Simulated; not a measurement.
# Bond lengths in Zn₀.₆₈₈Cd₀.₃₁₂Se

A zinc-blende alloy, Zn₀.₆₈₈Cd₀.₃₁₂Se, in a cell of 32 atoms, relaxed to a mean lattice constant of 5.876 Å. Calculated with the PBE functional (a plane-wave cutoff of 420 eV and 3 × 2 × 2 k-points). The mixed sites were filled at random, and cell and atoms were relaxed.

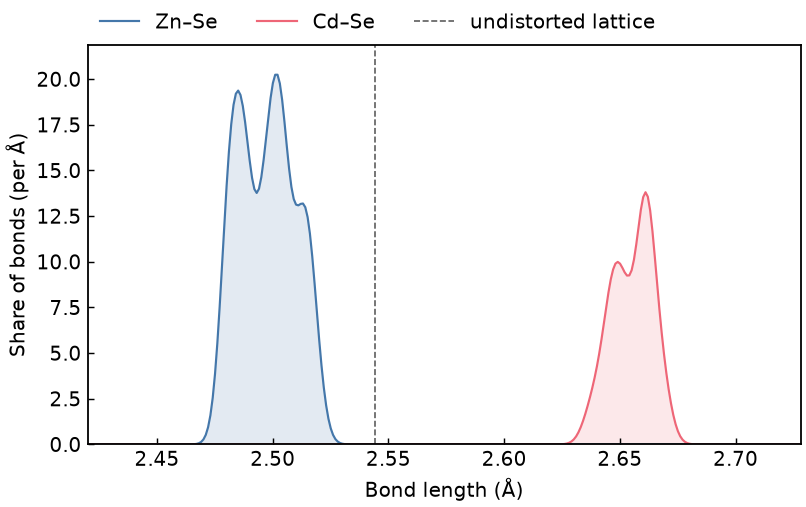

Zn–Se bonds average 2.497 Å and Cd–Se bonds 2.655 Å. On the undistorted lattice of this size all of them would measure 2.544 Å (dashed). X-ray diffraction sees that mean lattice; the bonds keep much of their own lengths by bending the angles. The curves are smoothed by 0.004 Å.

Cost of the run (cell relaxation, PBE, Zn11Cd5Se16, 32 atoms, k-mesh 3×2×2, cutoff 420 eV): 2.3 min of wall time on 8 threads of Arm Neoverse V2, shared host.
